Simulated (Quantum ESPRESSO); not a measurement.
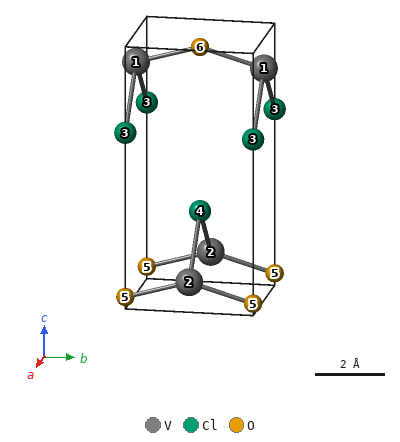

Figure 1. The structure as given in the input (ball-and-stick view of the cell of the calculation, seen slightly off an axis; atoms are numbered from 1 in the order of the input). An atom can appear more than once, as a periodic image.

## Band-structure run, with input and output: VClO (part 1 of 2)

The run: band-structure run of VClO (Pmmn, 6 atoms in the cell). Method and program: Kohn-Sham DFT of a periodic cell, r2SCAN, SG15 PBE 1.2, spin-polarised (Quantum ESPRESSO 7.5).

The structure derives from an entry of the Crystallography Open Database.

**Output**
```
This program is part of the open-source Quantum ESPRESSO suite
     for quantum simulation of materials; please cite
         "P. Giannozzi et al., J. Phys.:Condens. Matter 21 395502 (2009);
         "P. Giannozzi et al., J. Phys.:Condens. Matter 29 465901 (2017);
         "P. Giannozzi et al., J. Chem. Phys. 152 154105 (2020);
          URL
     in publications or presentations arising from this work. More details at

     IMPORTANT: XC functional enforced from input :
     Exchange-correlation= R2SCAN
                           (   0   0   0   0   0 497 498)
     Any further DFT definition will be discarded
     Please, verify this is what you really want

     Subspace diagonalization in iterative solution of the eigenvalue problem:
     a serial algorithm will be used

     --------------------
     sticks:   dense  smooth     PW     G-vecs:    dense   smooth      PW
     Min         625     625    170                37163    37163    5408
     Max         626     626    171                37168    37168    5415
     Sum        1251    1251    341                74331    74331   10823

     Using Slab Decomposition

     bravais-lattice index     =            0
     lattice parameter (alat)  =       8.0000  a.u.
     unit-cell volume          =     665.8537 (a.u.)^3
     number of atoms/cell      =            6
     number of atomic types    =            3
     number of electrons       =        52.00
     number of Kohn-Sham states=           39
     kinetic-energy cutoff     =      88.0000  Ry
     charge density cutoff     =     352.0000  Ry
     scf convergence threshold =      1.0E-08
     mixing beta               =       0.3000
     number of iterations used =            8  plain     mixing
     Exchange-correlation= R2SCAN
                           (   0   0   0   0   0 497 498)

     celldm(1)=   8.000000  celldm(2)=   0.000000  celldm(3)=   0.000000
     celldm(4)=   0.000000  celldm(5)=   0.000000  celldm(6)=   0.000000

     crystal axes: (cart. coord. in units of alat)
               a(1) = (   0.779512   0.000000   0.000000 )
               a(2) = (   0.000000   0.892896   0.000000 )
               a(3) = (   0.000000   0.000000   1.868467 )

     reciprocal axes: (cart. coord. in units 2 pi/alat)
               b(1) = (  1.282854  0.000000  0.000000 )
               b(2) = (  0.000000  1.119952  0.000000 )
               b(3) = (  0.000000  0.000000  0.535198 )

     PseudoPot. # 1 for V  read from file:
     V_ONCV_PBE-1.2.upf
     Pseudo is Norm-conserving, Zval = 13.0
     Generated using ONCVPSP code by D. R. Hamann
     Using radial grid of  602 points,  6 beta functions with:
                l(1) =   0
                l(2) =   0
                l(3) =   1
                l(4) =   1
                l(5) =   2
                l(6) =   2

     PseudoPot. # 2 for Cl read from file:
     Cl_ONCV_PBE-1.2.upf
     Pseudo is Norm-conserving, Zval =  7.0
     Generated using ONCVPSP code by D. R. Hamann
     Using radial grid of  602 points,  4 beta functions with:
                l(1) =   0
                l(2) =   0
                l(3) =   1
                l(4) =   1

     PseudoPot. # 3 for O  read from file:
     O_ONCV_PBE-1.2.upf
     Pseudo is Norm-conserving, Zval =  6.0
     Generated using ONCVPSP code by D. R. Hamann
     Using radial grid of  602 points,  4 beta functions with:
                l(1) =   0
                l(2) =   0
                l(3) =   1
                l(4) =   1

     atomic species   valence    mass     pseudopotential
     V                13.00    50.94150     V ( 1.00)
     Cl                7.00    35.45000     Cl( 1.00)
     O                 6.00    15.99900     O ( 1.00)

     Starting magnetic structure
     atomic species   magnetization
     V               0.154
     Cl              0.000
     O               0.000

     No symmetry found

   Cartesian axes

     site n.     atom                  positions (alat units)
         1        V      tau(   1) = (   0.3897560   0.0000000   1.6539667  )
         2        V      tau(   2) = (   0.0000000   0.4464478   0.2145000  )
         3        Cl     tau(   3) = (   0.0000000   0.0000000   1.2557965  )
         4        Cl     tau(   4) = (   0.3897560   0.4464478   0.6126702  )
         5        O      tau(   5) = (   0.0000000   0.0000000   0.0855758  )
         6        O      tau(   6) = (   0.3897560   0.4464478   1.7828909  )

     number of k points=    10  Fermi-Dirac smearing, width (Ry)=  0.0037
                       cart. coord. in units 2pi/alat
        k(    1) = (   0.0000000   0.0000000   0.0000000), wk =   0.0555556
        k(    2) = (   0.0000000   0.0000000  -0.2675991), wk =   0.0555556
        k(    3) = (   0.0000000   0.3733173   0.0000000), wk =   0.1111111
        k(    4) = (   0.0000000   0.3733173  -0.2675991), wk =   0.1111111
        k(    5) = (   0.4276179   0.0000000   0.0000000), wk =   0.1111111
        k(    6) = (   0.4276179   0.0000000  -0.2675991), wk =   0.1111111
        k(    7) = (   0.4276179   0.3733173   0.0000000), wk =   0.1111111
        k(    8) = (   0.4276179   0.3733173  -0.2675991), wk =   0.1111111
        k(    9) = (   0.4276179  -0.3733173   0.0000000), wk =   0.1111111
        k(   10) = (   0.4276179  -0.3733173  -0.2675991), wk =   0.1111111

     Dense  grid:    74331 G-vectors     FFT dimensions: (  40,  45,  90)

     WARNING: libxc functional with ID  497 depends
      on external parameters: check the user_guide of
      QE if you need to modify them or to check their
      default values.

     WARNING: libxc functional with ID  498 depends
      on external parameters: check the user_guide of
      QE if you need to modify them or to check their
      default values.
     Generating pointlists ...
     new r_m :   0.1917 (alat units)  1.5335 (a.u.) for type    1
     new r_m :   0.2298 (alat units)  1.8387 (a.u.) for type    2
     new r_m :   0.1917 (alat units)  1.5335 (a.u.) for type    3

     Initial potential from superposition of free atoms

     starting charge      51.8188, renormalised to      52.0000
     Starting wfcs are random

     Self-consistent Calculation

     iteration #  1     ecut=    88.00 Ry     beta= 0.30
     Davidson diagonalization with overlap
     ethr =  1.00E-02,  avg # of iterations = 11.5

     total energy              =    -409.05470153 Ry
     estimated scf accuracy    <      21.62003906 Ry

     total magnetization       =     4.00 Bohr mag/cell
     absolute magnetization    =     4.13 Bohr mag/cell

     iteration #  2     ecut=    88.00 Ry     beta= 0.30
     Davidson diagonalization with overlap
     ethr =  1.00E-02,  avg # of iterations =  1.0

     total energy              =    -409.36954939 Ry
     estimated scf accuracy    <       8.30239638 Ry

     total magnetization       =     4.00 Bohr mag/cell
     absolute magnetization    =     4.34 Bohr mag/cell

     iteration #  3     ecut=    88.00 Ry     beta= 0.30
     Davidson diagonalization with overlap
     ethr =  1.00E-02,  avg # of iterations =  1.0

     total energy              =    -409.36986933 Ry
     estimated scf accuracy    <       1.96723186 Ry

     total magnetization       =     4.00 Bohr mag/cell
     absolute magnetization    =     4.36 Bohr mag/cell

     iteration #  4     ecut=    88.00 Ry     beta= 0.30
     Davidson diagonalization with overlap
     ethr =  3.78E-03,  avg # of iterations =  1.1

     total energy              =    -409.32214936 Ry
     estimated scf accuracy    <       7.05788985 Ry

     total magnetization       =     3.93 Bohr mag/cell
     absolute magnetization    =     4.22 Bohr mag/cell

     iteration #  5     ecut=    88.00 Ry     beta= 0.30
     Davidson diagonalization with overlap
     ethr =  3.78E-03,  avg # of iterations =  1.0

     total energy              =    -409.45335947 Ry
     estimated scf accuracy    <       0.25877595 Ry

     total magnetization       =     4.00 Bohr mag/cell
     absolute magnetization    =     4.43 Bohr mag/cell

     iteration #  6     ecut=    88.00 Ry     beta= 0.30
     Davidson diagonalization with overlap
     ethr =  4.98E-04,  avg # of iterations =  1.0

     total energy              =    -409.45518672 Ry
     estimated scf accuracy    <       0.05142339 Ry

     total magnetization       =     4.00 Bohr mag/cell
     absolute magnetization    =     4.42 Bohr mag/cell

     iteration #  7     ecut=    88.00 Ry     beta= 0.30
     Davidson diagonalization with overlap
     ethr =  9.89E-05,  avg # of iterations =  1.8

     total energy              =    -409.45731852 Ry
     estimated scf accuracy    <       0.00644768 Ry

     total magnetization       =     4.00 Bohr mag/cell
     absolute magnetization    =     4.40 Bohr mag/cell

     iteration #  8     ecut=    88.00 Ry     beta= 0.30
     Davidson diagonalization with overlap
     ethr =  1.24E-05,  avg # of iterations =  5.0

     total energy              =    -409.45815282 Ry
     estimated scf accuracy    <       0.00381344 Ry

     total magnetization       =     4.00 Bohr mag/cell
     absolute magnetization    =     4.39 Bohr mag/cell

     iteration #  9     ecut=    88.00 Ry     beta= 0.30
     Davidson diagonalization with overlap
     ethr =  7.33E-06,  avg # of iterations =  1.2

     total energy              =    -409.45883234 Ry
     estimated scf accuracy    <       0.00415810 Ry

     total magnetization       =     4.00 Bohr mag/cell
     absolute magnetization    =     4.38 Bohr mag/cell

     iteration # 10     ecut=    88.00 Ry     beta= 0.30
     Davidson diagonalization with overlap
     ethr =  7.33E-06,  avg # of iterations =  1.0

     total energy              =    -409.45950562 Ry
     estimated scf accuracy    <       0.00270216 Ry

     total magnetization       =     4.00 Bohr mag/cell
     absolute magnetization    =     4.36 Bohr mag/cell

     iteration # 11     ecut=    88.00 Ry     beta= 0.30
     Davidson diagonalization with overlap
     ethr =  5.20E-06,  avg # of iterations =  1.1

     total energy              =    -409.45282101 Ry
     estimated scf accuracy    <       0.00292982 Ry

     total magnetization       =     4.00 Bohr mag/cell
     absolute magnetization    =     4.34 Bohr mag/cell

     iteration # 12     ecut=    88.00 Ry     beta= 0.30
     Davidson diagonalization with overlap
     ethr =  5.20E-06,  avg # of iterations =  2.0

     total energy              =    -409.44233788 Ry
     estimated scf accuracy    <       0.00444016 Ry

     total magnetization       =     4.00 Bohr mag/cell
     absolute magnetization    =     4.41 Bohr mag/cell

     iteration # 13     ecut=    88.00 Ry     beta= 0.30
     Davidson diagonalization with overlap
     ethr =  5.20E-06,  avg # of iterations =  2.6

     total energy              =    -409.46139503 Ry
     estimated scf accuracy    <       0.00079867 Ry

     total magnetization       =     4.00 Bohr mag/cell
     absolute magnetization    =     4.25 Bohr mag/cell

     iteration # 14     ecut=    88.00 Ry     beta= 0.30
     Davidson diagonalization with overlap
     ethr =  1.54E-06,  avg # of iterations =  2.0

     total energy              =    -409.46204008 Ry
     estimated scf accuracy    <       0.00178373 Ry

     total magnetization       =     4.00 Bohr mag/cell
     absolute magnetization    =     4.28 Bohr mag/cell

     iteration # 15     ecut=    88.00 Ry     beta= 0.30
     Davidson diagonalization with overlap
     ethr =  1.54E-06,  avg # of iterations =  2.0

     total energy              =    -409.46251962 Ry
     estimated scf accuracy    <       0.00036666 Ry

     total magnetization       =     4.00 Bohr mag/cell
     absolute magnetization    =     4.25 Bohr mag/cell

     iteration # 16     ecut=    88.00 Ry     beta= 0.30
     Davidson diagonalization with overlap
     ethr =  7.05E-07,  avg # of iterations =  1.0

     total energy              =    -409.46259470 Ry
     estimated scf accuracy    <       0.00033905 Ry

     total magnetization       =     4.00 Bohr mag/cell
     absolute magnetization    =     4.25 Bohr mag/cell

     iteration # 17     ecut=    88.00 Ry     beta= 0.30
     Davidson diagonalization with overlap
     ethr =  6.52E-07,  avg # of iterations =  1.0

     total energy              =    -409.46212880 Ry
     estimated scf accuracy    <       0.00016716 Ry

     total magnetization       =     4.00 Bohr mag/cell
     absolute magnetization    =     4.24 Bohr mag/cell

     iteration # 18     ecut=    88.00 Ry     beta= 0.30
     Davidson diagonalization with overlap
     ethr =  3.21E-07,  avg # of iterations =  2.0

     total energy              =    -409.46237013 Ry
     estimated scf accuracy    <       0.00198705 Ry

     total magnetization       =     4.00 Bohr mag/cell
     absolute magnetization    =     4.25 Bohr mag/cell

     iteration # 19     ecut=    88.00 Ry     beta= 0.30
     Davidson diagonalization with overlap
     ethr =  3.21E-07,  avg # of iterations =  1.0

     total energy              =    -409.46235946 Ry
     estimated scf accuracy    <       0.00174666 Ry

     total magnetization       =     4.00 Bohr mag/cell
     absolute magnetization    =     4.25 Bohr mag/cell

     iteration # 20     ecut=    88.00 Ry     beta= 0.30
     Davidson diagonalization with overlap
     ethr =  3.21E-07,  avg # of iterations =  1.0

     total energy              =    -409.46243605 Ry
     estimated scf accuracy    <       0.00177162 Ry

     total magnetization       =     4.00 Bohr mag/cell
     absolute magnetization    =     4.25 Bohr mag/cell

     iteration # 21     ecut=    88.00 Ry     beta= 0.30
     Davidson diagonalization with overlap
     ethr =  3.21E-07,  avg # of iterations =  1.0

     total energy              =    -409.46248292 Ry
     estimated scf accuracy    <       0.00114564 Ry

     total magnetization       =     4.00 Bohr mag/cell
     absolute magnetization    =     4.25 Bohr mag/cell

     iteration # 22     ecut=    88.00 Ry     beta= 0.30
     Davidson diagonalization with overlap
     ethr =  3.21E-07,  avg # of iterations =  2.0

     total energy              =    -409.46261986 Ry
     estimated scf accuracy    <       0.00004714 Ry

     total magnetization       =     4.00 Bohr mag/cell
     absolute magnetization    =     4.24 Bohr mag/cell

     iteration # 23     ecut=    88.00 Ry     beta= 0.30
     Davidson diagonalization with overlap
     ethr =  9.07E-08,  avg # of iterations =  1.8

     total energy              =    -409.46263209 Ry
     estimated scf accuracy    <       0.00013084 Ry

     total magnetization       =     4.00 Bohr mag/cell
     absolute magnetization    =     4.24 Bohr mag/cell

     iteration # 24     ecut=    88.00 Ry     beta= 0.30
     Davidson diagonalization with overlap
     ethr =  9.07E-08,  avg # of iterations =  2.0

     total energy              =    -409.46264913 Ry
     estimated scf accuracy    <       0.00002948 Ry

     total magnetization       =     4.00 Bohr mag/cell
     absolute magnetization    =     4.23 Bohr mag/cell

     iteration # 25     ecut=    88.00 Ry     beta= 0.30
     Davidson diagonalization with overlap
     ethr =  5.67E-08,  avg # of iterations =  1.0

     total energy              =    -409.46264949 Ry
     estimated scf accuracy    <       0.00002727 Ry

     total magnetization       =     4.00 Bohr mag/cell
     absolute magnetization    =     4.23 Bohr mag/cell

     iteration # 26     ecut=    88.00 Ry     beta= 0.30
     Davidson diagonalization with overlap
     ethr =  5.24E-08,  avg # of iterations =  1.0

     total energy              =    -409.46265156 Ry
     estimated scf accuracy    <       0.00002700 Ry

     total magnetization       =     4.00 Bohr mag/cell
     absolute magnetization    =     4.23 Bohr mag/cell

     iteration # 27     ecut=    88.00 Ry     beta= 0.30
     Davidson diagonalization with overlap
     ethr =  5.19E-08,  avg # of iterations =  1.0

     total energy              =    -409.46265462 Ry
     estimated scf accuracy    <       0.00002653 Ry

     total magnetization       =     4.00 Bohr mag/cell
     absolute magnetization    =     4.23 Bohr mag/cell

     iteration # 28     ecut=    88.00 Ry     beta= 0.30
     Davidson diagonalization with overlap
     ethr =  5.10E-08,  avg # of iterations =  1.0

     total energy              =    -409.46264634 Ry
     estimated scf accuracy    <       0.00002818 Ry

     total magnetization       =     4.00 Bohr mag/cell
     absolute magnetization    =     4.23 Bohr mag/cell

     iteration # 29     ecut=    88.00 Ry     beta= 0.30
     Davidson diagonalization with overlap
     ethr =  5.10E-08,  avg # of iterations =  1.0

     total energy              =    -409.46264617 Ry
     estimated scf accuracy    <       0.00002701 Ry

     total magnetization       =     4.00 Bohr mag/cell
     absolute magnetization    =     4.23 Bohr mag/cell

     iteration # 30     ecut=    88.00 Ry     beta= 0.30
     Davidson diagonalization with overlap
     ethr =  5.10E-08,  avg # of iterations =  1.0

     total energy              =    -409.46260632 Ry
     estimated scf accuracy    <       0.00002285 Ry

     total magnetization       =     4.00 Bohr mag/cell
     absolute magnetization    =     4.23 Bohr mag/cell

     iteration # 31     ecut=    88.00 Ry     beta= 0.30
     Davidson diagonalization with overlap
     ethr =  4.39E-08,  avg # of iterations =  2.0

     total energy              =    -409.46251022 Ry
     estimated scf accuracy    <       0.00001650 Ry

     total magnetization       =     4.00 Bohr mag/cell
     absolute magnetization    =     4.23 Bohr mag/cell

     iteration # 32     ecut=    88.00 Ry     beta= 0.30
     Davidson diagonalization with overlap
     ethr =  3.17E-08,  avg # of iterations =  2.3

     total energy              =    -409.46261479 Ry
     estimated scf accuracy    <       0.00000739 Ry

     total magnetization       =     4.00 Bohr mag/cell
     absolute magnetization    =     4.23 Bohr mag/cell

     iteration # 33     ecut=    88.00 Ry     beta= 0.30
     Davidson diagonalization with overlap
     ethr =  1.42E-08,  avg # of iterations =  1.0

     total energy              =    -409.46261334 Ry
     estimated scf accuracy    <       0.00000329 Ry

     total magnetization       =     4.00 Bohr mag/cell
     absolute magnetization    =     4.23 Bohr mag/cell

     iteration # 34     ecut=    88.00 Ry     beta= 0.30
     Davidson diagonalization with overlap
     ethr =  6.32E-09,  avg # of iterations =  2.0

     total energy              =    -409.46261262 Ry
     estimated scf accuracy    <       0.00000189 Ry

     total magnetization       =     4.00 Bohr mag/cell
     absolute magnetization    =     4.23 Bohr mag/cell

     iteration # 35     ecut=    88.00 Ry     beta= 0.30
     Davidson diagonalization with overlap
     ethr =  3.64E-09,  avg # of iterations =  2.0

     total energy              =    -409.46261383 Ry
     estimated scf accuracy    <       0.00000129 Ry

     total magnetization       =     4.00 Bohr mag/cell
     absolute magnetization    =     4.23 Bohr mag/cell

     iteration # 36     ecut=    88.00 Ry     beta= 0.30
     Davidson diagonalization with overlap
     ethr =  2.48E-09,  avg # of iterations =  2.0

     total energy              =    -409.46261437 Ry
     estimated scf accuracy    <       0.00000077 Ry

     total magnetization       =     4.00 Bohr mag/cell
     absolute magnetization    =     4.23 Bohr mag/cell

     iteration # 37     ecut=    88.00 Ry     beta= 0.30
     Davidson diagonalization with overlap
     ethr =  1.47E-09,  avg # of iterations =  1.0

     total energy              =    -409.46261432 Ry
     estimated scf accuracy    <       0.00000056 Ry

     total magnetization       =     4.00 Bohr mag/cell
     absolute magnetization    =     4.23 Bohr mag/cell

     iteration # 38     ecut=    88.00 Ry     beta= 0.30
     Davidson diagonalization with overlap
     ethr =  1.07E-09,  avg # of iterations =  1.7

     total energy              =    -409.46261444 Ry
     estimated scf accuracy    <       0.00000055 Ry

     total magnetization       =     4.00 Bohr mag/cell
     absolute magnetization    =     4.23 Bohr mag/cell
```

Cost: the r2SCAN band structure behind this (6 atoms in its input) took 26 min on 2 MPI ranks of Arm Neoverse V2. The host was shared with other jobs, which can slow a run.
